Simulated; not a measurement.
# Te_Br in Li₆MgBr₈: formation energy and charge states

Te on a Br site (Te_Br) in Li₆MgBr₈ (Fm3̄m), in a supercell of 60 atoms. The total energies were computed with r²SCAN, at geometries from PBEsol. Formation energies are given with chemical potentials of the pure elements. For Br that is the Br-rich limit. Other conditions shift all charge states alike, by an amount that depends on the compounds of Te too. Each straight piece belongs to one charge state, whose charge is the slope; dots mark the transition levels.

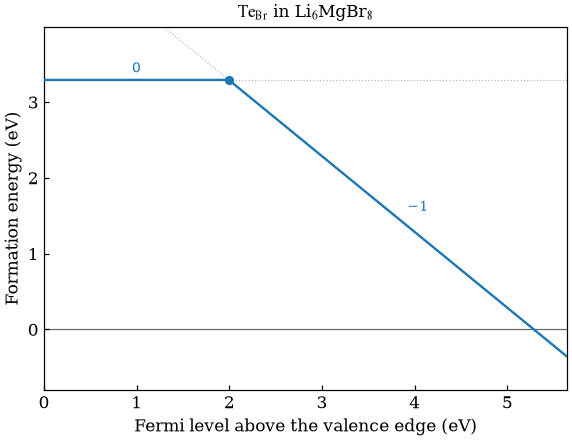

From the valence edge to the conduction edge the lowest charge state goes 0 → −1. The transition level is ε(0/−1) = 1.99 eV, counted from the valence edge. The formation energy is negative above about 5.3 eV; the crystal would take up the defect until the Fermi level leaves that range.

Charge states from 0 to −1 were run. The corrections for finite cell size reach 0.06 eV. The gap is 5.65 eV in r²SCAN, as a rule still less than the measured one. The chemical potential of Te is that of the pure element; where a compound with the host's elements holds it more firmly, the true limit is lower, which raises all these energies alike and leaves the levels alone. The host's structure is taken as given; whether Li₆MgBr₈ has it at room conditions isn't tested.

Wall times in the study that this comes from, which may hold more runs than are used here, all on 4 threads of Arm Neoverse V2, shared host:

| run | level | formula | atoms | charge | k-mesh | cutoff | wall time |
| --- | --- | --- | --- | --- | --- | --- | --- |
| SCF | r2SCAN | Li24Mg4TeBr31 | 60 | -1 | 1×1×1 | 500 eV | 35 s |
| SCF | r2SCAN, spin-polarised | Li24Mg4TeBr31 | 60 | 0 | 1×1×1 | 500 eV | 2.1 min |
| SCF | r2SCAN | Li6MgBr8 | 60 | 0 | 1×1×1 | 500 eV | 24 s |
| SCF and bands | r2SCAN | Li6MgBr8 | 15 | 0 | 5×5×5 | 500 eV | 31 s |
| place-levels (post-processing) | r2SCAN | Li24Mg4TeBr31 | 60 | 0 | – | – | 0.18 s |

Each time is that of one step. Some steps read the files of earlier runs, which need not all be listed here.
